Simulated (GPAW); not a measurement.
# X-ray absorption near the L₃ edge of Pd with and without a core hole

Palladium (Pd) in the cubic space group Fm3̄m, a = 3.893 Å. The absorbing Pd atom has 12 Pd at 2.75 Å as nearest neighbours. The Pd L₃ edge was computed with LDA in GPAW, from dipole transitions into the empty bands. Each line is drawn as a Gaussian of 2.25 eV full width that widens to 3.5 eV at 25 eV.

Both curves are for the same site and scaled to the same mean over the first 20 eV, so a change of the whole doesn't show. Each counts energy from its own Fermi level.

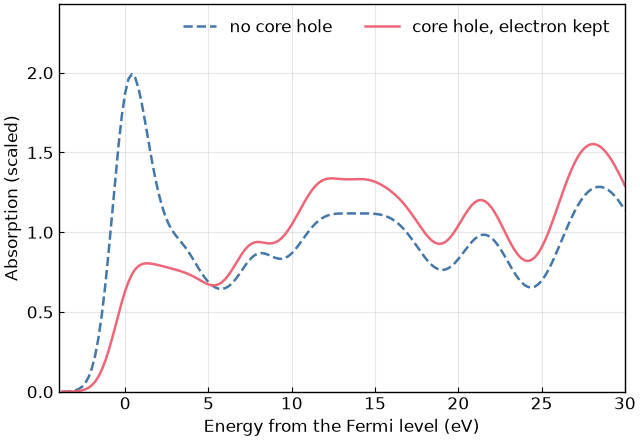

With the hole, the first 6 eV of the scaled curve hold 35 % less weight than without it. Point by point the curves differ by up to 64 % of the greatest height. In a metal the hole can pull levels below the Fermi level, where they fill and no longer absorb. Only the L₃ part is shown: the L₂ edge isn't added. The cell is small for a core hole: its images are 6.7 Å away.

Run times and hardware (GPAW, LDA, Pd, cutoff 430 eV), all on 4 MPI ranks of Arm Neoverse N1, shared host:

| run | atoms | k-mesh | spectrum's k-mesh | empty bands | core hole | wall time |
| --- | --- | --- | --- | --- | --- | --- |
| SCF | 1 | 11×11×11 | – | – | – | 10 s |
| core-level spectrum | 1 | 15×15×15 | 11×11×11 | 17 | – | 15 s |
| core-level spectrum | 16 | 5×5×5 | 5×5×5 | 223 | XCH | 11 min |
